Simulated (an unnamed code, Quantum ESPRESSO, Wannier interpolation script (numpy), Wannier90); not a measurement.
**SnP: intrinsic spin Hall effect**

How well does SnP turn a charge current into a spin current?

Program: the unnamed code. Level of theory: PBEsol, plane waves, spinors with spin–orbit coupling; Wannier interpolation. Results are calculated unless marked as measured.

**1. The starting structure**

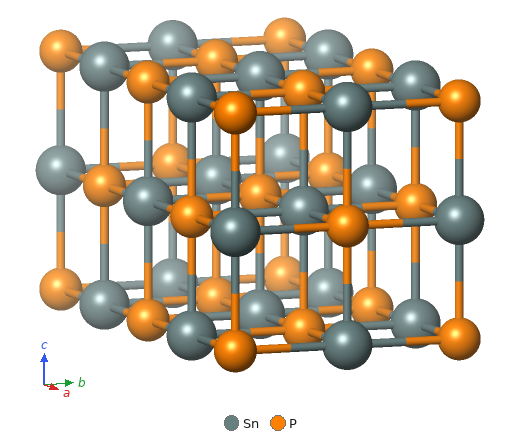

Start, viewed slightly off an axis; tin teal, phosphorus orange. 2×1×1 cells are drawn. This picture shows the conventional cell, with its axes. Some periodic images of atoms are drawn too.

The cell is taken from the Materials Project. The cell comes from a database of computed structures and need not be a phase that has been made.

**2. Self-consistent run**

Without spin–orbit coupling the spin Hall conductivity of a non-magnetic crystal vanishes, so the run uses two-component states. It also sets the energy scale for the windows of the Wannier step. A path through the zone is solved too, as a test for the model.

input.yaml reads:

```yaml
crystal:
  lattice:
    - [0.0, 2.7793363473, 2.7793363473]
    - [2.7793363473, 0.0, 2.7793363473]
    - [2.7793363473, 2.7793363473, 0.0]
  atoms:
    - { symbol: Sn, position: [0.5, 0.5, 0.5] }
    - { symbol: P, position: [0.0, 0.0, 0.0] }
kpoints:
  mp_grid: { grid: [7, 7, 7] }
  band_path:
    path:
      - [0.0, 0.0, 0.0]
      - [0.5, 0.0, 0.5]
      - [0.625, 0.25, 0.625]
      - [0.375, 0.375, 0.75]
      - [0.0, 0.0, 0.0]
      - [0.5, 0.5, 0.5]
    npoints: 15
scf:
  occupations: { method: methfessel_paxton, width: 0.025 }
  n_extra_bands: 9
  max_iter: 120
hamiltonian:
  xc: pbesol
magnetization:
  noncollinear: true
  spin_orbit: true
output:
  write_bands: true
  eigenvalues: true
checkpoint:
  write: ck
basis:
  ecutwfc: "36.7 Ry"
```

Started as:

```
$ dft run input.yaml --threads 2 --pin off --max-ram 6144MiB --backend cpu --events-out ev --progress --plain --runs-dir out
```

Numbers of over 12 decimals in the logs are rounded to 6 here.

What it wrote:

```text
scf.n_extra_bands = 9 over 19 filled bands (N_el = 19.0): the run solves 28 bands
Engine: dft, aarch64-unknown-linux-gnu
Pseudopotentials: kind: paw_fr
Pseudopotential: Sn, paw_fr, valence charge 14, recommended cutoff 420 eV (normal), Sn.paw#standard-fr
Pseudopotential: P, paw_fr, valence charge 5, recommended cutoff 420 eV (normal), P.paw#standard-fr
Functional definition: PBEsol
  exchange = pbesol_x
  correlation = pbesol_c
non-collinear run that drives no moment, with spin-orbit: no starting moment large enough to seed its density (crystal.atoms[].spin), no starting occupations that ask for one, no magnetisation constraint and no magnetic field, so the semilocal B_xc is pinned to zero
Crystal: 2 atoms, lattice volume = 42.939 Å³
Basis set: ecut = 499.328938 eV, 1067 PW (Γ)
Bands: 28, of which v1, the nominal top of the filled ones, is band 19 counted from 1 (18 counted from 0)
Symmetry: 48 space group operations + 48 with time reversal
Magnetic group: BNS 225.117 (UNI 1619), of the structure as read, at distance tolerance 3.5e-5 Å
k-points: 20 of 343
Projection manifold: j_resolved (fully-relativistic pseudo-atomic orbitals)
Non-local potential: Sn, projectors of the file, l = 0: 2, l = 1: 4, l = 2: 4, l = 3: 4
Non-local potential: P, projectors of the file, l = 0: 2, l = 1: 4, l = 2: 4
PAW form: soft (Blöchl's): semilocal exchange-correlation on the pseudo side does not see the compensation charge
PAW frozen core: Sn, regenerated for the run's functional, and the local potential with it (the file was generated under x = pbe(κ = 0.804, μ = 0.219515), c = pbe(β = 0.066725))
PAW frozen core: P, regenerated for the run's functional, and the local potential with it (the file was generated under x = pbe(κ = 0.804, μ = 0.219515), c = pbe(β = 0.066725))
PAW one-centre angular grid: Sn, 590 points (default); XC on 64 Gauss nodes
PAW one-centre angular grid: P, 110 points (default); XC on 64 Gauss nodes
Initial density: superposition of atomic densities (chi_scale 0.1, normalization cell, long waves kept (reshape's long-wave potential 0.00 eV rms))
Initial wavefunctions: pseudopotential atomic-orbital guess
Functional: x = pbesol(κ = 0.804, μ = 0.123457), c = pbesol(β = 0.046)
SCF iter   1: F=—  HF=-6692.084671 eV  |F-HF|=—  |Δ(HF+E_count)|=         —  Δρ=2.37e-2  dr2=3.51e-1  dr2_m=0.00e0 (ungated)  ethr=3.10e-3  |M|=0.00e0 ∫|m|=0.00e0 μB  |m|>n=0.0e0 m-floor=0.0e0 τ_xc=0.0e0  β_m=0.30  ⟨swp⟩=9.7  Hψ=1841  notcnv=0
preconditioner: auto → none  [insulator: Δε(μ)=0.048 eV  Ē_g=17.969 eV  σ=0.025 eV  W_gap=0.64  n_scr=14 (ndim 8)  ℏωp=24.7 eV  f_vac=0.000  D(μ)=4.35/eV (n_scr^D=58)  ε∞_Penn≈2.9]
SCF iter   2: F=—  HF=-6692.002198 eV  |F-HF|=—  |Δ(HF+E_count)|=   8.25e-2  S|Δr|=    0.00e0  Δρ=1.32e-2  dr2=5.73e-2  dr2_m=0.00e0 (ungated)  ethr=1.85e-3  |M|=0.00e0 ∫|m|=0.00e0 μB  |m|>n=0.0e0 m-floor=0.0e0 τ_xc=0.0e0  β_m=0.38  ⟨swp⟩=2.5  Hψ=437  notcnv=0  defer=60
SCF iter   3: F=—  HF=-6691.996972 eV  |F-HF|=—  |Δ(HF+E_count)|=   5.23e-3  S|Δr|=    0.00e0  Δρ=6.48e-3  dr2=1.10e-2  dr2_m=0.00e0 (ungated)  ethr=3.02e-4  |M|=0.00e0 ∫|m|=0.00e0 μB  |m|>n=0.0e0 m-floor=0.0e0 τ_xc=0.0e0  β_m=0.57  ⟨swp⟩=2.5  Hψ=345  notcnv=0  defer=60
SCF iter   4: F=—  HF=-6691.997013 eV  |F-HF|=—  |Δ(HF+E_count)|=   4.05e-5  S|Δr|=    0.00e0  Δρ=4.57e-4  dr2=5.29e-5  dr2_m=0.00e0 (ungated)  ethr=5.77e-5  |M|=0.00e0 ∫|m|=0.00e0 μB  |m|>n=0.0e0 m-floor=0.0e0 τ_xc=0.0e0  β_m=0.53  ⟨swp⟩=2.0  Hψ=318  notcnv=0  defer=60
SCF iter   5: F=—  HF=-6691.996998 eV  |F-HF|=—  |Δ(HF+E_count)|=   1.48e-5  S|Δr|=    0.00e0  Δρ=1.62e-4  dr2=1.13e-5  dr2_m=0.00e0 (ungated)  ethr=2.78e-7  |M|=0.00e0 ∫|m|=0.00e0 μB  |m|>n=0.0e0 m-floor=0.0e0 τ_xc=0.0e0  β_m=0.75  ⟨swp⟩=2.4  Hψ=452  notcnv=0  defer=60
SCF iter   6: F=—  HF=-6691.996994 eV  |F-HF|=—  |Δ(HF+E_count)|=   3.62e-6  S|Δr|=    0.00e0  Δρ=3.98e-5  dr2=1.28e-6  dr2_m=0.00e0 (ungated)  ethr=5.96e-8  |M|=0.00e0 ∫|m|=0.00e0 μB  |m|>n=0.0e0 m-floor=0.0e0 τ_xc=0.0e0  β_m=0.75  ⟨swp⟩=2.1  Hψ=327  notcnv=0  defer=60
SCF iter   7: F=-6691.996994 eV  HF=-6691.996994 eV  |F-HF|=2.76e-8  |Δ(HF+E_count)|=   3.85e-7  S|Δr|=    0.00e0  Δρ=7.72e-6  dr2=4.17e-8  dr2_m=0.00e0 (ungated)  ethr=5.26e-10  |M|=0.00e0 ∫|m|=0.00e0 μB  |m|>n=0.0e0 m-floor=0.0e0 τ_xc=0.0e0  ⟨swp⟩=8.7  Hψ=1210  notcnv=0
SCF 1 converged in 7 iterations: F = -6691.996994 eV  dr2 = 4.17e-8
  greatest PAW one-centre occupation: 0.992 electrons in one spin orbital (limit 2), on the Sn atom at site 0 (counted from 0), in its partial waves of l = 2
NSCF: frozen V_eff on 76 k-points
SCF converged after 7 iterations
Stability not checked: this state was not tested for a lower state beside it, because cold or Methfessel-Paxton smearing, or corrected tetrahedra, fill the levels in a way that the test cannot read (fill_not_monotonic; see scf.lower_state_search)
Magnetization: |M| = 0.0000 μB,  M = (+0.0000, +0.0000, +0.0000) μB
Absolute magnetization: 0.0000 μB (∫|m|)
  site 0: m = (+0.0000, +0.0000, +0.0000) μB, |m| = 0.0000 μB  (R = 1.15 Å)
  site 1: m = (+0.0000, +0.0000, +0.0000) μB, |m| = 0.0000 μB  (R = 1.15 Å)
Free energy (F): -6691.996994 eV
Harris-Foulkes:  -6691.996994 eV  (|F-HF|=2.76e-8)
Internal energy: -6691.996523 eV  (E = F + TS)
E sigma→0 (E₀):  -6691.996876 eV
Entropy (-TS):   -0.000471 eV (-0.235 meV/atom)
Fermi energy:    10.242785 eV
--- Per-component energies (eV) ---
  E_band       = -69.929629
  E_kinetic    = 256.580835
  E_local      = -951.372467  (includes V_loc(G=0)·N_el)
  E_nonlocal   = 3.885784
  E_hartree    = 570.922450
  E_xc         = -440.301078
  E_vxc        = -157.495285  (∫ρ·V_xc dr)
  E_paw        = -4622.031799  (= ΣΔE_a)
  E_vpaw       = -363.374259  (= ΣTr[D̂ρ^β])
  E_aug_tail   = 0.000000  (compensation charges beyond the density's cutoff)
  E_ewald      = -1510.014546
  E_core_change = 0.334298  (= ΣΔE_core)
  E_smearing   = -0.000471  (= −TS)
  E_closure    = 0.000000  (closes the sum)
  Σ components = -6691.996994   (vs F -6691.996994, Δ=0.00e0)
--- Band table (eV; the first three rows and the last of 20) ---
  k-point 0: bands = [... 15 lower, 8.7132, 8.9383, 8.9383, 8.9383, 8.9383, 15.6045, 15.6045, 15.8498, ... 5 higher]
  k-point 1: bands = [... 15 lower, 8.8174, 8.9567, 8.9567, 10.4357, 10.4357, 14.2267, 14.2267, 14.6638, ... 5 higher]
  k-point 2: bands = [... 15 lower, 8.9648, 9.0651, 9.0651, 11.1646, 11.1646, 12.5902, 12.5902, 12.9471, ... 5 higher]
  k-point 19: bands = [... 15 lower, 4.8846, 5.9833, 5.9833, 10.3241, 10.3241, 13.0095, 13.0095, 15.3851, ... 5 higher]
```

Elapsed: 7.1 s, on 2 threads of Arm Neoverse V2, shared host; peak memory 0.42 GiB; 14 s of CPU time.

This step gave:

| Quantity | Value |
| --- | --- |
| Fermi energy | 10.24 eV |

The run, held to time reversal, converged; its Fermi energy lies at 10.24 eV on this program's zero.

**3. Wannier functions**

The dense sums are done on a tight-binding model made from this coarse mesh. The frozen window covers the Fermi energy, where the model has to be best; the outer window reaches high to give the trial orbitals states to project on.

Trial orbitals: Sn 5s, Sn 5p, P 3s and P 3p (16 spinor functions). The windows are counted from the Fermi energy of the run before: outer to 12.9 eV above it, frozen to 2.3 eV.

input.yaml, the sections that differ from step 2:

```yaml
kpoints:
  mp_grid: { grid: [7, 7, 7] }
checkpoint:
  read: ck
output:
  wannier:
    kmesh: [4, 4, 4]
    projections:
      - { species: Sn, l: s, shell: 5 }
      - { species: Sn, l: p, shell: 5 }
      - { species: P, l: s, shell: 3 }
      - { species: P, l: p, shell: 3 }
    seedname: w
    disentanglement: { window: [-3.17, 23.12], frozen_window: [-3.17, 12.54] }
# crystal, scf, hamiltonian, magnetization, basis: as in step 2
```

What it wrote:

```text
[...]
Crystal: 2 atoms, lattice volume = 42.939 Å³
Basis set: ecut = 499.328938 eV, 1067 PW (Γ)
Bands: 28, of which v1, the nominal top of the filled ones, is band 19 counted from 1 (18 counted from 0)
Symmetry: 48 space group operations + 48 with time reversal
[...]
k-points: 20 of 343
Projection manifold: j_resolved (fully-relativistic pseudo-atomic orbitals)
[...]
Stability of the state it starts from, as read at its close in the noncollinear treatment: not read, because cold or Methfessel-Paxton smearing, or corrected tetrahedra, fill the levels in a way that the test cannot read (fill_not_monotonic)
[...]
iter 1 solved again at ethr=1.27e-6 eV; its pass at ethr=3.10e-3 eV (dr2=2.42e-4 eV) is discarded
SCF iter   1: F=—  HF=-6691.996994 eV  |F-HF|=—  |Δ(HF+E_count)|=         —  Δρ=8.09e-6  dr2=5.51e-8  dr2_m=0.00e0 (ungated)  ethr=1.27e-6  |M|=0.00e0 ∫|m|=0.00e0 μB  |m|>n=0.0e0 m-floor=0.0e0 τ_xc=0.0e0  β_m=0.30  ⟨swp⟩=3.2  Hψ=2575  notcnv=0
eigensolver tolerance schedule: the retry pair's looser diagonalisation over-reported the residual by 4393.00 of it (diagonalisation noise at an unbounded share of the residual, at the tolerance the schedule requests for it); recorded, not acted on — ethr = c·dr2/N_el stays at c = 1.0e-1
[...]
SCF iter   2: F=—  HF=-6691.996994 eV  |F-HF|=—  |Δ(HF+E_count)|=   6.28e-9  S|Δr|=    0.00e0  Δρ=4.25e-6  dr2=5.56e-9  dr2_m=0.00e0 (ungated)  ethr=2.90e-10  |M|=0.00e0 ∫|m|=0.00e0 μB  |m|>n=0.0e0 m-floor=0.0e0 τ_xc=0.0e0  β_m=0.33  ⟨swp⟩=6.7  Hψ=1138  notcnv=0
SCF iter   3: F=-6691.996994 eV  HF=-6691.996994 eV  |F-HF|=1.15e-10  |Δ(HF+E_count)|=  9.99e-10  S|Δr|=    0.00e0  Δρ=2.15e-6  dr2=1.37e-9  dr2_m=0.00e0 (ungated)  ethr=2.93e-11  |M|=0.00e0 ∫|m|=0.00e0 μB  |m|>n=0.0e0 m-floor=0.0e0 τ_xc=0.0e0  ⟨swp⟩=1.0  Hψ=832  notcnv=0
SCF 1 converged in 3 iterations: F = -6691.996994 eV  dr2 = 1.37e-9
[...]
NSCF: frozen V_eff on 11 k-points
the Wannier pass solved 11 of the 64 points of its mesh, and has the states at the others by symmetry: states obtained by the crystal's operations at points that were solved too leave a residual of 1.07e-13 eV (read by the count's bands and the next), within 6.67e-6 eV
[...]
SCF converged after 3 iterations
[...]
Magnetization: |M| = 0.0000 μB,  M = (+0.0000, +0.0000, +0.0000) μB
Absolute magnetization: 0.0000 μB (∫|m|)
  site 0: m = (+0.0000, +0.0000, +0.0000) μB, |m| = 0.0000 μB  (R = 1.15 Å)
  site 1: m = (+0.0000, +0.0000, +0.0000) μB, |m| = 0.0000 μB  (R = 1.15 Å)
Free energy (F): -6691.996994 eV
[...]
Internal energy: -6691.996523 eV  (E = F + TS)
E sigma→0 (E₀):  -6691.996876 eV
Entropy (-TS):   -0.000471 eV (-0.235 meV/atom)
Fermi energy:    10.242801 eV
[...]
--- Band table (eV; the first three rows and the last of 20) ---
  k-point 0: bands = [... 15 lower, 8.7133, 8.9384, 8.9384, 8.9384, 8.9384, 15.6045, 15.6045, 15.8499, ... 5 higher]
  k-point 1: bands = [... 15 lower, 8.8175, 8.9568, 8.9568, 10.4358, 10.4358, 14.2267, 14.2267, 14.6638, ... 5 higher]
  k-point 2: bands = [... 15 lower, 8.9649, 9.0652, 9.0652, 11.1646, 11.1646, 12.5902, 12.5902, 12.9471, ... 5 higher]
  k-point 19: bands = [... 15 lower, 4.8846, 5.9834, 5.9834, 10.3242, 10.3242, 13.0095, 13.0095, 15.3852, ... 5 higher]
```

Elapsed: 6.7 s, on 2 threads; peak memory 0.42 GiB.

The run wrote the overlaps, projections and energies for the next step.

**4. Interpolation on dense meshes**

The spin Berry curvature peaks sharply where spin–orbit coupling splits states near the Fermi energy, so the sum is repeated on finer meshes, and a temperature smooths the occupation step.

A script picks the subspace from the projections, lowers the spread by a short descent, and takes spin and orbital operators from the orthonormalised projections. Pairs of states closer than 0.02 eV are damped in the spin and orbital sums (the key broadening serves the optics alone). Meshes are rounded to multiples of the Wannier mesh, and the results are averaged over the point group, which imposes its zeros and equalities. The tops of the windows are set anew from the energies on the Wannier mesh. 

berry.in reads:

```
seed = w
model = projections
fermi_energy = 10.24279
temperature = 300
threads = 2
electrons = 9
meshes = 32 32 32  64 64 64  96 96 96
reduce_mesh = true
outer_window = -3.17 22.20
frozen_window = -3.17 12.79
subspace_iterations = 15
spread_steps = 150
start = atomic
broadening = 0.1
bands_file = bands.tsv
path = 0 0 0  0.5 0 0.5  0.625 0.25 0.625  0.375 0.375 0.75  0 0 0  0.5 0.5 0.5
check_window = 1.5
```

Started as:

```
$ python berry.py berry.in
```

What it wrote:

```text
Wannier interpolation of Berry-phase quantities

 bands 40, functions 16, k-points 64 (4 4 4), neighbours 8
 states in the outer window: 20 to 28; frozen: 10 to 14
 subspace: Omega_I = 23.2580 A^2 after 15 iterations; least singular value of the projections 2.99e-12; spread descent 123 steps; share on the trial orbitals 0.9891
 total spread 34.7655 A^2
   n      centre (A)                     spread (A^2)
   1    2.7789    2.7788    2.7793     1.5363
   2    2.7797    2.7799    2.7793     1.5363
   3    2.7793    2.7793    2.7794     2.7652
   4    2.7794    2.7794    2.7793     2.7652
   5    2.7798    2.7792    2.7797     2.7660
   6    2.7789    2.7795    2.7789     2.7661
[...]
sums are averaged over 96 operations of the point group (48 with time reversal)
 Fermi level of the model for 9 electrons at 300 K: 10.0853 eV (-158 meV from the typed one)

 bands on the path within 1.5 eV of the Fermi level: miss against the run's own, r.m.s. 68.8 meV, largest 197 meV (418 levels)
 model ready after 4 s

 anomalous Hall conductivity at the Fermi level (S/cm)
   mesh            T = 0: yz          zx          xy    |  T: yz          zx          xy       seconds   points summed
   32   32   32          0.0         0.0         0.0  |         0.0         0.0         0.0       6.6     32768
   64   64   64          0.0         0.0         0.0  |         0.0         0.0         0.0       2.0      9280
   96   96   96          0.0         0.0         0.0  |         0.0         0.0         0.0       5.5     26432
 mesh 32 32 32: spin Hall z:xy x:yz y:zx      89.5      89.5      89.5; orbital    -946.2    -946.2    -946.2; Nernst   0.000   0.000   0.000
 mesh 64 64 64: spin Hall z:xy x:yz y:zx      89.2      89.2      89.2; orbital    -947.9    -947.9    -947.9; Nernst   0.000   0.000   0.000
 mesh 96 96 96: spin Hall z:xy x:yz y:zx      89.3      89.3      89.3; orbital    -947.9    -947.9    -947.9; Nernst   0.000   0.000   0.000
 largest part removed by the averaging on the shifted mesh 32 32 32 (noise of model and mesh): ahc 0, shc 0, ohc 3

 at the Fermi level, T = 300 K: states below 8.998, density of states 0.648 /eV a cell
[...]
plasma energies xx yy zz (eV):    8.790    8.790    8.790
[...]
spin Hall conductivity ((hbar/e) S/cm); rows current, columns field
   x         0.0        0.0        0.0
             0.0        0.0       89.3
             0.0      -89.3        0.0
   y         0.0        0.0      -89.3
             0.0        0.0        0.0
            89.3        0.0        0.0
   z         0.0       89.3        0.0
           -89.3        0.0        0.0
             0.0        0.0        0.0
 orbital (atom-centred) Hall conductivity ((hbar/e) S/cm); rows current, columns field
   x         0.0        0.0        0.0
             0.0        0.0     -947.9
             0.0      947.9        0.0
   y         0.0        0.0      947.9
             0.0        0.0        0.0
          -947.9        0.0        0.0
   z         0.0     -947.9        0.0
           947.9        0.0        0.0
             0.0        0.0        0.0
[...]
done after 18 s
```

The job ended after 18 s (2 threads; peak memory 0.12 GiB).

The model misses the run's bands near the Fermi energy by more than 50 meV r.m.s. or 400 meV, so its sums are not taken as properties.

Read from the output:

* least singular value of the projections: 2.99e-12
* miss along the path near the Fermi energy, r.m.s.: 0.06876 eV
* miss along the path near the Fermi energy, largest: 0.1968 eV

(Part 1 of 2 ends here.)

[Logs and program files are shortened in this print: banners, set-up blocks, solver, clock and traceback lines can be left out without a mark of their own.]

[Logs are printed without paths, hosts, clocks, repeated set-up lines and the standing remarks that a program may print on its own settings, such as how far it seeks lower states.]

[Hosts, paths, dates, database ids (printed as entryN), source tags and the programs' standing remarks are cut or masked in the printed files.]

[Where a cell is said to come from a database of computed structures, the database is the Materials Project.]

[Lattice constants of own cells that a recipe calls measured were typed without a cited source.]

[This study's Quantum ESPRESSO runs used version 7.5.]
